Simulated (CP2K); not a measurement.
The calculation's input:

```
&GLOBAL
  PROJECT ta_scf
  RUN_TYPE ENERGY_FORCE
  PRINT_LEVEL LOW
&END GLOBAL
&FORCE_EVAL
  METHOD QS
  STRESS_TENSOR ANALYTICAL
  &DFT
    BASIS_SET_FILE_NAME BASIS_MOLOPT_UZH
    POTENTIAL_FILE_NAME POTENTIAL_UZH
    &MGRID
      CUTOFF 450
      REL_CUTOFF 60
      NGRIDS 5
    &END MGRID
    &QS
      METHOD GPW
      EPS_DEFAULT 1.0E-10
    &END QS
    &KPOINTS
      SCHEME MONKHORST-PACK 11 11 11
      GAMMA_CENTERED T
      SYMMETRY T
      SYMMETRY_BACKEND SPGLIB
    &END KPOINTS
    &SCF
      SCF_GUESS ATOMIC
      EPS_SCF 1.0E-6
      MAX_SCF 100
      ADDED_MOS 11
      CHOLESKY OFF
      EPS_EIGVAL 1.0E-7
      &DIAGONALIZATION ON
        ALGORITHM STANDARD
      &END DIAGONALIZATION
      &MIXING ON
        METHOD BROYDEN_MIXING
        ALPHA 0.4
        BETA 1.5
        NBUFFER 8
      &END MIXING
      &SMEAR ON
        METHOD GAUSSIAN
        SIGMA [eV] 0.05
      &END SMEAR
    &END SCF
    &XC
      &XC_FUNCTIONAL
        &GGA_X_PBE_SOL
        &END GGA_X_PBE_SOL
        &GGA_C_PBE_SOL
        &END GGA_C_PBE_SOL
      &END XC_FUNCTIONAL
    &END XC
    &PRINT
      &KPOINTS ON
      &END KPOINTS
      &MULLIKEN ON
      &END MULLIKEN
      &MO ON
        ENERGIES T
        OCCUPATION_NUMBERS T
        &EACH
          QS_SCF 0
        &END EACH
        ADD_LAST NUMERIC
      &END MO
      &E_DENSITY_CUBE ON
        STRIDE 1
      &END E_DENSITY_CUBE
      &V_HARTREE_CUBE ON
        STRIDE 1
      &END V_HARTREE_CUBE
      &ELF_CUBE ON
        STRIDE 1
      &END ELF_CUBE
    &END PRINT
  &END DFT
  &SUBSYS
    &CELL
      A 2.9839906200 0.0000000000 0.0000000000
      B 1.4919953100 2.5842116816 0.0000000000
      C 1.4919953100 0.8614038939 2.4364181388
      PERIODIC XYZ
    &END CELL
    &COORD
      SCALED
      Ta  0.0000000000 0.0000000000 0.0000000000
    &END COORD
    &KIND Ta
      BASIS_SET TZVP-MOLOPT-PBE-GTH-q13
      POTENTIAL GTH-PBE-q13
    &END KIND
    &PRINT
      &ATOMIC_COORDINATES ON
      &END ATOMIC_COORDINATES
      &CELL ON
      &END CELL
    &END PRINT
  &END SUBSYS
  &PRINT
    &FORCES ON
    &END FORCES
    &STRESS_TENSOR ON
    &END STRESS_TENSOR
  &END PRINT
&END FORCE_EVAL
```

Launched as:

```sh
OMP_NUM_THREADS=1 cp2k.psmp -i ta_scf.inp -o ta_scf.out
```

Below, planes, directions and counts refer to the conventional cell (a = 4.22 Å, b = 4.22 Å, c = 4.22 Å, α = 90.00°, β = 90.00°, γ = 90.00°).

Space group Fm-3m; computed pressure about −5 GPa in this cell.

Theory: Kohn-Sham DFT of a periodic cell, PBEsol, GTH-PBE with UZH-TZVP basis in CP2K 2026.2.

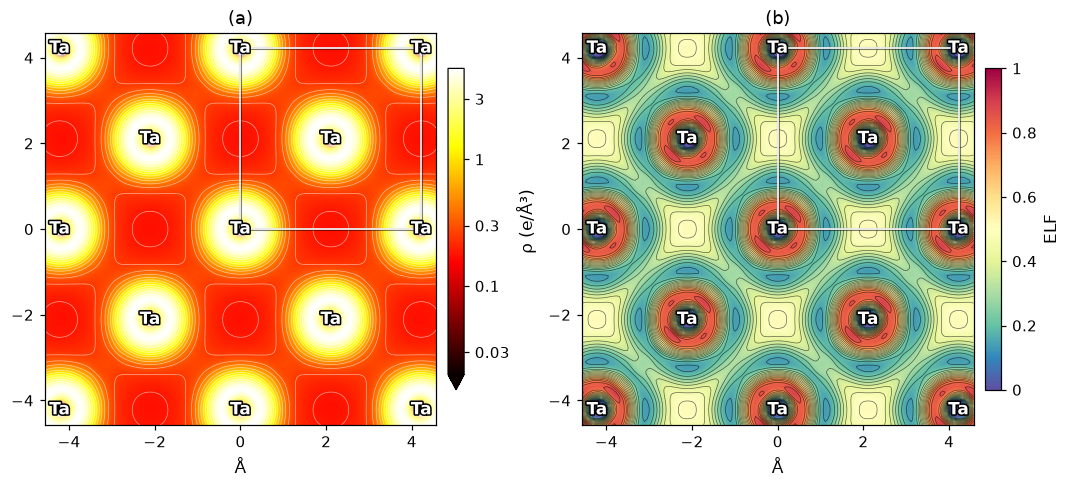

Ta. (a) valence electron density; (b) electron localisation function on the (100) plane of the conventional cell.

Core electrons are replaced by pseudopotentials, and the valence fields are smoothed inside the atomic spheres.

Q: Describe what can be read from this map.

A:
- The section cuts through Ta sites.
- Ta–Ta (2.98 Å): ρ at the midpoint is about 0.28 e/Å³; the ELF is about 0.30 at the midpoint; no localised pair shows between them.
- Between the atoms the lowest density in this plane is 0.17 e/Å³.
- The features right at Ta lie inside the core regions, where the map follows smoothed inner orbitals and isn't to be read closely.

The PBEsol single point behind this needed 1.7 min (wall time) on one thread of Arm Neoverse V1. The host was shared with other jobs.
